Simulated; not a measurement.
# BP: which phonons feel the volume

BP, cubic, space group F4̄3m (No. 216), with a = 4.490 Å. Phonons computed with LDA by density-functional perturbation theory on 4 × 4 × 4 wavevectors.

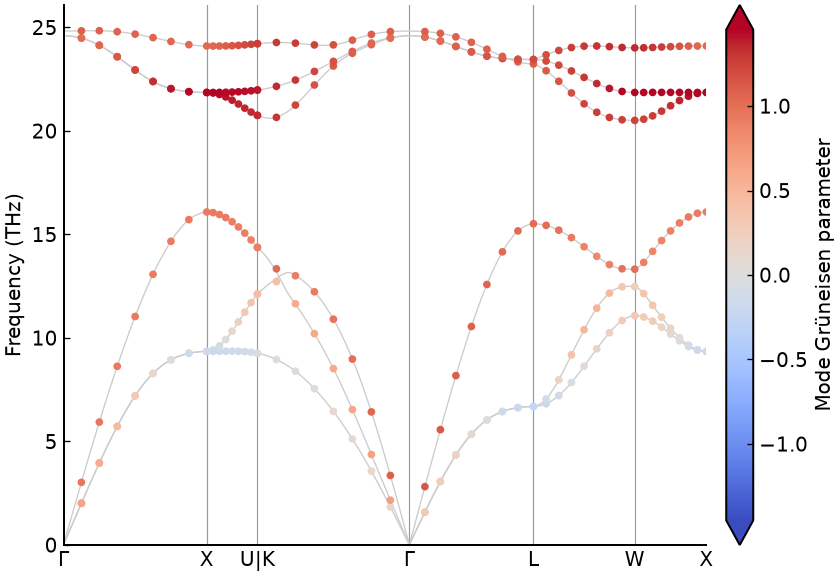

The Grüneisen parameter of a mode, −d ln ω / d ln V, tells how its frequency responds to a change of volume; here it comes from phonons at 98.5 and 101.5 % of the volume. Apart from Γ itself it runs on this path from −0.24 (at L, 6.69 THz) to 1.47 (at W, 21.86 THz). 12 % of the points are negative: these modes stiffen as the crystal expands, and where they dominate, at low temperature, they can make it contract on heating.

The run (DFPT phonons, LDA, BP, 2 atoms, k-mesh 12×12×12, cutoff 420 eV, q-mesh 4×4×4) took 48 s on 4 threads of Arm Neoverse V2, shared host.
